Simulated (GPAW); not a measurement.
# Core-hole calculation of the B K edge in YB2 (P6/mmm)

What does one-electron theory with a core hole give for the B K edge of YB2 (P6/mmm)?

Calculated with GPAW 26.7.0; X-ray absorption from dipole matrix elements to empty bands, plane-wave PAW LDA.

### Step 1. The starting structure

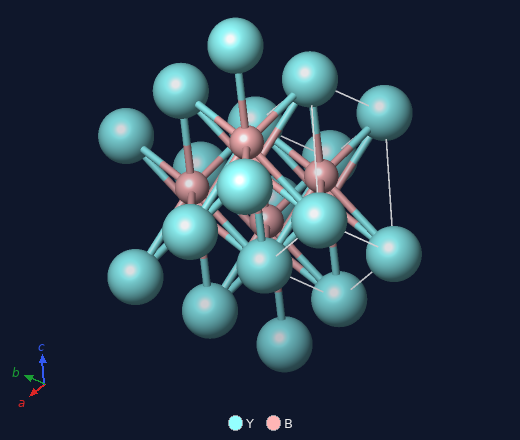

The starting structure, seen from a free direction (yttrium teal, boron pink). 2×2×1 cells are drawn. Some periodic images of atoms are drawn too.

### Step 2. Ground state of the crystal

A plain self-consistent run shows whether there is a gap, which decides the set-up of the core-hole run.

Contents of scf.py:

```python
import numpy as np
from ase import Atoms
from ase.parallel import parprint, paropen
from gpaw import GPAW, PW, FermiDirac, Mixer, MixerDif, setup_paths
from gpaw.test import gen
setup_paths.insert(0, '.')
gen('B', name='nch1s', xcname='LDA', corehole=(1, 0, 0), write_xml=True)
from gpaw.mpi import world
world.barrier()

atoms = Atoms('YB2',
    cell=[[3.3042, 0, 0],
     [-1.6521, 2.86152114, 0],
     [0, 0, 3.8465]],
    scaled_positions=[[0, 0, 0],
     [0.66666667, 0.33333333, 0.5],
     [0.33333333, 0.66666667, 0.5]],
    pbc=True)
atoms.calc = calc = GPAW(legacy_gpaw=True, mode=PW(430, force_complex_dtype=True), xc='LDA', setups={1: 'nch1s'},
    kpts={'size': (9, 9, 7), 'gamma': True}, occupations=FermiDirac(0.05),
    charge=0, mixer=Mixer(0.1, 5, 50), maxiter=150,
    convergence={'density': 0.0001, 'eigenstates': 1e-6}, txt='scf.txt')
energy = atoms.get_potential_energy() + calc.get_reference_energy()
ef = calc.get_fermi_level()
out = dict(energy=energy, fermi=ef, forces=atoms.get_forces().tolist())
parprint(f'all-electron energy {energy:.4f} eV, Fermi level {ef:.4f} eV')
ev = np.array([[calc.get_eigenvalues(k, s) for k in range(len(calc.get_ibz_k_points()))] for s in range(calc.get_number_of_spins())])
out['homo'], out['lumo'], out['counts'] = ev[ev < ef].max(), ev[ev > ef].min(), sorted(set((ev < ef).sum((0, 2)).tolist()))
out['filled'] = (ev[:, 0] < ef).sum(1).tolist()
import json
with paropen('out.json', 'w') as f:
    json.dump(out, f)
```

The run is started by

```bash
> OMP_NUM_THREADS=1 mpirun -n 4 gpaw python scf.py
```

Numbers of over 12 decimals in the logs are rounded to 6 here.

The program printed:

```text
Input parameters:
  convergence: {density: 0.0001,
                eigenstates: 1e-06}
  kpts: {gamma: True,
         size: (9, 9, 7)}
  maxiter: 150
  mixer: {backend: pulay,
          beta: 0.1,
          method: separate,
          nmaxold: 5,
          weight: 50}
  mode: {ecut: 430.0,
         force_complex_dtype: True,
         name: pw}
  occupations: {fixmagmom: False,
                name: fermi-dirac,
                width: 0.05}
  setups: {1: nch1s}

Initialize ...

[... PAW data sets ...]

Reference energy: -93313.114994  # eV

Spin-paired calculation

[... convergence settings ...]
Symmetries present (total): 12
  [... symmetry matrices ...]

567 k-points: 9 x 9 x 7 Monkhorst-Pack grid
48 k-points in the irreducible part of the Brillouin zone
       k-points in crystal coordinates                weights
   0:     0.00000000    0.00000000    0.00000000          1/567
   1:     0.00000000    0.00000000    0.14285714          2/567
   2:     0.00000000    0.00000000    0.28571429          2/567
   3:     0.00000000    0.00000000    0.42857143          2/567
   4:     0.11111111    0.00000000    0.00000000          6/567
   5:     0.11111111    0.00000000    0.14285714         12/567
   6:     0.11111111    0.00000000    0.28571429         12/567
   7:     0.11111111    0.00000000    0.42857143         12/567
   8:     0.22222222   -0.11111111    0.00000000          6/567
   9:     0.22222222   -0.11111111    0.14285714         12/567
          ...
  47:     0.44444444    0.44444444    0.42857143         12/567

Wave functions: Plane wave expansion
  Cutoff energy: 430.000 eV
  Number of coefficients (min, max): 718, 757
  Pulay-stress correction: 0.000000 eV/Ang^3 (de/decut=0.000000)
  Using FFTW library
  Wavefunction extrapolation:
    Improved wavefunction reuse through dual PAW basis

Occupation numbers: Fermi-Dirac:
  width: 0.0500  # eV

Eigensolver
   Davidson(niter=2)

Densities:
  Coarse grid: 16*16*20 grid
  Fine grid: 32*32*40 grid
  Total Charge: 0.000000

Density mixing:
  Method: separate
  Backend: pulay
  Linear mixing parameter: 0.1
  old densities: 5
  Width of damping distribution: 1.1
  Damping of long wavelength oscillations: 50

[... Hamiltonian set-up ...]
Number of atoms: 3
Number of atomic orbitals: 21
Number of bands in calculation: 15
Number of valence electrons: 17
Bands to converge: occupied

... initialized

Initializing position-dependent things.

Density initialized from atomic densities
Creating initial wave functions:
  15 bands from LCAO basis set

         B  B

       Y

Atomic positions and initial magnetic moments

Positions:
   0 Y      0.000000    0.000000    0.000000    ( 0.0000,  0.0000,  0.0000)
   1 B      1.652100    0.953840    1.923250    ( 0.0000,  0.0000,  0.0000)
   2 B     -0.000000    1.907681    1.923250    ( 0.0000,  0.0000,  0.0000)

Unit cell:
           periodic     x           y           z      points  spacing
  1. axis:    yes    3.304200    0.000000    0.000000    16     0.1788
  2. axis:    yes   -1.652100    2.861521    0.000000    16     0.1788
  3. axis:    yes    0.000000    0.000000    3.846500    20     0.1923

  Lengths:   3.304200   3.304200   3.846500
  Angles:   90.000000  90.000000 120.000000

Effective grid spacing dv^(1/3) = 0.1922

iter:   1   -23.003343
iter:   2   -22.561623   -1.51  -1.03
iter:   3   -22.026032   -1.01  -1.14
iter:   4   -22.026705   -2.62  -1.62
iter:   5   -22.035629   -2.70  -1.64
iter:   6   -22.032985   -2.95  -2.25
iter:   7   -22.032158c  -3.57  -2.46
iter:   8   -22.031634c  -4.70  -2.77
iter:   9   -22.031633c  -4.77  -3.56
iter:  10   -22.031612c  -5.67  -3.35
iter:  11   -22.031612c  -7.19c -4.43c

Converged after 11 iterations.

Dipole moment: (0.000000, -0.000000, -0.000000) |e|*Ang

Energy contributions relative to reference atoms: (reference = -93313.114994)

Kinetic:        +13.664848
Potential:      -11.311013
External:        +0.000000
XC:             -24.126115
Entropy (-ST):   -0.008843
Local:           -0.254910
SIC:             +0.000000
--------------------------
Free energy:    -22.036034
Extrapolated:   -22.031612

Showing only first 2 kpts
 Kpt  Band  Eigenvalues  Occupancy
  0     6      8.08202    2.00000
  0     7      8.08202    2.00000
  0     8      8.15067    1.99999
  0     9     14.11318    0.00000

  1     6      8.22210    1.99995
  1     7      8.22210    1.99995
  1     8      9.34407    0.00001
  1     9     13.14334    0.00000

Fermi level: 8.75280

No gap
No difference between direct/indirect transitions

Forces in eV/Ang:
  0 Y    -0.00000   -0.00000    0.00000
  1 B     0.00000    0.00000    0.00000
  2 B    -0.00000   -0.00000    0.00000
Scalar-relativistic atomic LDA calculation for B (Boron, Z=5)
Core hole in 1s state (1s occupation: 2.0)
300 radial gridpoints.
|------------------------------------------------|
|------------------------------------------------|
[... the atom generator's iteration count ...]

Energy contributions:
-------------------------
Kinetic:      +24.180604
XC:            -3.523894
Potential:    -45.007336
-------------------------
Total:        -24.350626

state      eigenvalue         ekin         rmax
-----------------------------------------------
1s^2.0 :    -6.565858    10.670813        0.212
2s^2.0 :    -0.344821     1.048488        1.518
2p^1.0 :    -0.136481     0.742001        1.561
-----------------------------------------------
(units: Bohr and Hartree)

Generating PAW setup
Kinetic energy of the core from tauc = 21.348427
Cutoffs:
rc(s)=1.200
rc(p)=1.200
rc(d)=1.200
rc(vbar)=1.080
rc(comp)=1.200
rc(nct)=1.200

Kinetic energy of the core states: 21.341627
Charge: 0.0
Core electrons: 2.0
Valence electrons: 3.0
Pseudo-core charge: 0.117059
Shape function alpha=6.944
Pseudo-electron charge 3.110279
state    eigenvalue         norm
--------------------------------
2s(2) :    -0.344821     1.005361
*s    :     0.655179
2p(1) :    -0.136481     0.982498
*p    :     0.863519
*d    :     0.000000
--------------------------------

Diagonalizing with gridspacing h=0.050

state   all-electron     PAW
-------------------------------
2s:      -0.344821    -0.345234
2p:      -0.136481    -0.136840
*d:                    0.041809
*f:                    0.072211
-------------------------------
all-electron energy -93335.1466 eV, Fermi level 8.7528 eV
```

It took 5.2 s on 4 MPI ranks of Intel Xeon Platinum 8375C at 2.90GHz (Ice Lake), shared host; peak memory 0.18 GiB; 19 s of CPU time.

The mesh shows no gap, so the system is treated as a metal and the core electron is put at the Fermi level (neutral cell).

### Step 3. Spectrum without a core hole, B atom 2

This cheap baseline ignores the attraction of the hole: it shows the absorber's empty states as they are in the ground state. The data set with a hole of occupation 0 only carries the core orbital.

The absorber has 3 B at 1.91 Å (trigonal planar, site symmetry -6m2).

Contents of xas.py:

```python
import numpy as np
from ase import Atoms
from ase.parallel import parprint, paropen
from gpaw import GPAW, PW, FermiDirac, Mixer, MixerDif, setup_paths
from gpaw.test import gen
setup_paths.insert(0, '.')
gen('B', name='nch1s', xcname='LDA', corehole=(1, 0, 0), write_xml=True)
from gpaw.mpi import world
world.barrier()

atoms = Atoms('YB2',
    cell=[[3.3042, 0, 0],
     [-1.6521, 2.86152114, 0],
     [0, 0, 3.8465]],
    scaled_positions=[[0, 0, 0],
     [0.66666667, 0.33333333, 0.5],
     [0.33333333, 0.66666667, 0.5]],
    pbc=True)
atoms.calc = calc = GPAW(legacy_gpaw=True, mode=PW(430, force_complex_dtype=True), xc='LDA', setups={1: 'nch1s'},
    kpts={'size': (12, 12, 9), 'gamma': True}, occupations=FermiDirac(0.1),
    charge=0, mixer=Mixer(0.1, 5, 50), maxiter=150,
    convergence={'density': 0.0001, 'eigenstates': 1e-6}, txt='scf.txt')
energy = atoms.get_potential_energy() + calc.get_reference_energy()
ef = calc.get_fermi_level()
out = dict(energy=energy, fermi=ef, forces=atoms.get_forces().tolist())
parprint(f'all-electron energy {energy:.4f} eV, Fermi level {ef:.4f} eV')
ev = np.array([[calc.get_eigenvalues(k, s) for k in range(len(calc.get_ibz_k_points()))] for s in range(calc.get_number_of_spins())])
out['homo'], out['lumo'], out['counts'] = ev[ev < ef].max(), ev[ev > ef].min(), sorted(set((ev < ef).sum((0, 2)).tolist()))
out['filled'] = (ev[:, 0] < ef).sum(1).tolist()

from ase.units import Ha
from gpaw.xas import dipole_matrix_elements
nb = int(calc.get_number_of_electrons() / 2) + 30
top = nb
nscf = calc.fixed_density(kpts={'size': (11, 11, 8), 'gamma': True},
    convergence={'eigenstates': 1.0}, txt='nscf.txt')
nscf.diagonalize_full_hamiltonian(nbands=nb)
cell = atoms.cell.array
ops = [cell.T @ U.T @ np.linalg.inv(cell.T) for U in nscf.wfs.kd.symmetry.op_scc]
E = np.arange(-25, 34, 0.1)
fwhm = np.interp(E, [4, 25], [0.9, 3.5])
Y, X, zero, highest = 0, 0, 1e9, 1e9
for spin in range(nscf.get_number_of_spins()):
    wfs = nscf.wfs
    mine = wfs.bd.get_slice()  # this rank's bands
    A = dipole_matrix_elements(wfs.setups[1])
    eps = np.zeros((wfs.kd.nibzkpts, nb))
    d = np.zeros((3, A.shape[1], wfs.kd.nibzkpts, nb), complex)
    for kpt in wfs.kpt_u:
        if kpt.s == spin and 1 in kpt.P_ani:
            eps[kpt.k, mine] = kpt.eps_n * Ha
            d[:, :, kpt.k, mine] = (kpt.weight * wfs.nspins / 2) ** 0.5 * np.inner(A, kpt.P_ani[1])
    world.sum(eps)
    world.sum(d)
    T = np.einsum('amkn,bmkn->abkn', d, d.conj()).real
    T = sum(np.einsum('ai,ijkn,bj->abkn', R, T, R) for R in ops) / len(ops)
    empty = eps > ef
    zero, highest = min(zero, eps[empty].min()), min(highest, eps[:, top - 1].min())
    lines = [(eps, T, empty)] if spin == 0 else lines + [(eps, T, empty)]
for eps, T, empty in lines:
    f = np.einsum('aakn->akn', T).reshape(3, -1)
    x = eps.ravel() - zero
    w = np.interp(x, E, fwhm) / 2.35482
    g = np.exp(-0.5 * ((E[:, None] - x) / w) ** 2) / (w * (2 * np.pi) ** 0.5)
    Y = Y + (f * empty.ravel()) @ g.T
    X = X + (f * ~empty.ravel()) @ g.T
out.update(E=E.round(2).tolist(), xas=Y.tolist(), xes=X.tolist(), zero=zero, valid=highest - zero, nk=len(eps), nb=nb)
for i in range(0, len(E), 10):
    parprint(f'{E[i]:7.2f}', *(f'{v:10.3e}' for v in Y[:, i]))
import json
with paropen('out.json', 'w') as f:
    json.dump(out, f)
```

The run is started by

```bash
> OMP_NUM_THREADS=1 mpirun -n 4 gpaw python xas.py
```

The program printed:

```text
Input parameters:
  convergence: {density: 0.0001,
                eigenstates: 1e-06}
  kpts: {gamma: True,
         size: (12, 12, 9)}
  maxiter: 150
  mixer: {backend: pulay,
          beta: 0.1,
          method: separate,
          nmaxold: 5,
          weight: 50}
  mode: {ecut: 430.0,
         force_complex_dtype: True,
         name: pw}
  occupations: {fixmagmom: False,
                name: fermi-dirac,
[...]
*p    :     0.863519
*d    :     0.000000
--------------------------------

Diagonalizing with gridspacing h=0.050

state   all-electron     PAW
-------------------------------
2s:      -0.344821    -0.345234
2p:      -0.136481    -0.136840
*d:                    0.041809
*f:                    0.072211
-------------------------------
all-electron energy -93335.1440 eV, Fermi level 8.7842 eV
[...]
32.00  2.745e-04  2.745e-04  4.385e-04
  33.00  2.729e-04  2.729e-04  4.323e-04
[key lines of the parts left out:]
Converged after 11 iterations.
Dipole moment: (0.000000, -0.000000, -0.000000) |e|*Ang
Free energy:    -22.045019
Fermi level: 8.78424
```

Run time: 19 s. Hardware: 4 MPI ranks; peak memory 0.26 GiB.

The B K spectrum, B atom 2, no core hole (energy from the lowest empty level; intensity scaled to a mean of 1 over the first 20 eV; polarised curves are means over the symmetry-equivalent atoms):

| E (eV) | isotropic | ε ⊥ c | ε ∥ c |
| --- | --- | --- | --- |
| -2.0 | 0.00 | 0.00 | 0.00 |
| -0.5 | 0.05 | 0.03 | 0.10 |
| 1.0 | 0.19 | 0.10 | 0.38 |
| 2.5 | 0.48 | 0.27 | 0.89 |
| 4.0 | 0.52 | 0.52 | 0.50 |
| 5.5 | 0.68 | 0.67 | 0.69 |
| 7.0 | 1.14 | 0.95 | 1.53 |
| 8.5 | 1.43 | 0.97 | 2.34 |
| 10.0 | 1.44 | 1.46 | 1.40 |
| 11.5 | 1.87 | 2.11 | 1.40 |
| 13.0 | 1.58 | 1.89 | 0.94 |
| 14.5 | 1.40 | 1.85 | 0.52 |
| 16.0 | 1.20 | 1.54 | 0.54 |
| 17.5 | 0.73 | 0.81 | 0.58 |
| 19.0 | 0.50 | 0.43 | 0.64 |
| 20.5 | 0.49 | 0.38 | 0.70 |
| 22.0 | 0.64 | 0.52 | 0.86 |
| 23.5 | 0.84 | 0.72 | 1.07 |
| 25.0 | 0.88 | 0.79 | 1.06 |
| 26.5 | 0.73 | 0.69 | 0.81 |
| 28.0 | 0.61 | 0.63 | 0.58 |
| 29.5 | 0.62 | 0.65 | 0.57 |
| 31.0 | 0.61 | 0.56 | 0.71 |

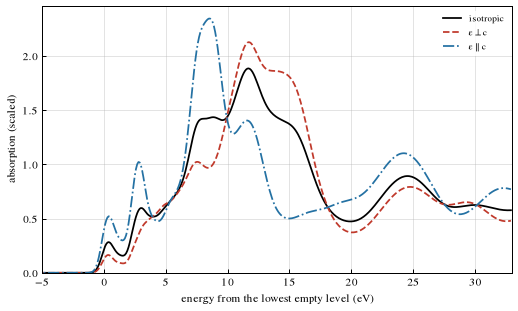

The B K edge, B atom 2, no core hole: main maxima at 0.4, 3.0 and 11.7 eV.

Main maxima below 24 eV (height): 0.4 eV (0.28), 3.0 eV (0.60) and 11.7 eV (1.88). A K edge sees empty p states on the absorber.

The same matrix elements for filled bands give the B K emission of B atom 2 (ground-state approximation; energy from the lowest empty level, largest value 1):

| E (eV) | emission |
| --- | --- |
| -24.0 | 0.00 |
| -22.5 | 0.00 |
| -21.0 | 0.01 |
| -19.5 | 0.00 |
| -18.0 | 0.00 |
| -16.5 | 0.00 |
| -15.0 | 0.00 |
| -13.5 | 0.00 |
| -12.0 | 0.00 |
| -10.5 | 0.00 |
| -9.0 | 0.02 |
| -7.5 | 0.07 |
| -6.0 | 0.14 |
| -4.5 | 0.21 |
| -3.0 | 0.59 |
| -1.5 | 0.95 |
| 0.0 | 0.19 |
| 1.5 | 0.00 |
| 3.0 | 0.00 |

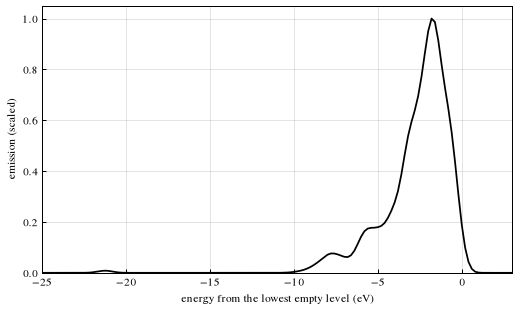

X-ray emission from the filled bands.

Emission maxima: -1.8 eV (1.00).

### Step 4. Supercell without a hole, the energy reference

The photon energy needs a difference of total energies, so the cell and mesh of the coming hole run are first run without a hole.

scf.py: that of step 2 with these lines changed.

```diff
@@ -10,12 +10,27 @@
 
-atoms = Atoms('YB2',
-    cell=[[3.3042, 0, 0],
-     [-1.6521, 2.86152114, 0],
-     [0, 0, 3.8465]],
+atoms = Atoms('Y6B12',
+    cell=[[-4.9563, 2.86152114, 0],
+     [-4.9563, -2.86152114, 0],
+     [0, 0, 7.693]],
     scaled_positions=[[0, 0, 0],
-     [0.66666667, 0.33333333, 0.5],
-     [0.33333333, 0.66666667, 0.5]],
+     [0.33333333, 0.33333333, 0],
+     [0, 0, 0.5],
+     [0.66666667, 0.66666667, 0],
+     [0.33333333, 0.33333333, 0.5],
+     [0.66666667, 0.66666667, 0.5],
+     [0, 0.66666667, 0.25],
+     [0.33333333, 0, 0.25],
+     [0, 0.66666667, 0.75],
+     [0.66666667, 0.33333333, 0.25],
+     [0.33333333, 0, 0.75],
+     [0.66666667, 0.33333333, 0.75],
+     [0.33333333, 0.66666667, 0.25],
+     [0.66666667, 0, 0.25],
+     [0.33333333, 0.66666667, 0.75],
+     [0, 0.33333333, 0.25],
+     [0.66666667, 0, 0.75],
+     [0, 0.33333333, 0.75]],
     pbc=True)
-atoms.calc = calc = GPAW(legacy_gpaw=True, mode=PW(430, force_complex_dtype=True), xc='LDA', setups={1: 'nch1s'},
-    kpts={'size': (9, 9, 7), 'gamma': True}, occupations=FermiDirac(0.05),
+atoms.calc = calc = GPAW(legacy_gpaw=True, mode=PW(430, force_complex_dtype=True), xc='LDA', setups={6: 'nch1s'},
+    kpts={'size': (5, 5, 3), 'gamma': True}, occupations=FermiDirac(0.1),
     charge=0, mixer=Mixer(0.1, 5, 50), maxiter=150,
```

The run is started by

```bash
> OMP_NUM_THREADS=1 mpirun -n 4 gpaw python scf.py
```

The program printed:

```text
Input parameters:
  convergence: {density: 0.0001,
                eigenstates: 1e-06}
  kpts: {gamma: True,
         size: (5, 5, 3)}
  maxiter: 150
  mixer: {backend: pulay,
          beta: 0.1,
          method: separate,
          nmaxold: 5,
          weight: 50}
  mode: {ecut: 430.0,
         force_complex_dtype: True,
         name: pw}
  occupations: {fixmagmom: False,
                name: fermi-dirac,
[...]
2s(2) :    -0.344821     1.005361
*s    :     0.655179
2p(1) :    -0.136481     0.982498
*p    :     0.863519
*d    :     0.000000
--------------------------------

Diagonalizing with gridspacing h=0.050

state   all-electron     PAW
-------------------------------
2s:      -0.344821    -0.345234
2p:      -0.136481    -0.136840
*d:                    0.041809
*f:                    0.072211
-------------------------------
all-electron energy -560010.8525 eV, Fermi level 8.7651 eV
[key lines of the parts left out:]
Converged after 13 iterations.
Dipole moment: (0.000000, 0.000000, -0.000000) |e|*Ang
Free energy:   -132.274744
Fermi level: 8.76514
```

Wall time 58 s (4 MPI ranks); peak memory 0.37 GiB.

Reference energy: -560010.853 eV with the cores included.

(Continued in part 2 of 3.)

[Banner, clock and machine lines of the logs are left out without a mark of their own.]

[Logs are printed without paths, hosts, clocks, repeated set-up lines and the standing remarks that a program may print on its own settings, such as how far it seeks lower states.]

[Hosts, paths, dates, database ids (printed as entryN), source tags and the programs' standing remarks are cut or masked in the printed files.]

[Lists of maxima count a maximum above −3 eV only where it reaches 4 % of the highest in the window and stands out from its surroundings by 2 % of it (1.5 % where it reaches 55 %); shoulders and weaker maxima are passed over, and of the rest the first, up to two pre-edge ones and the few strongest are named.]
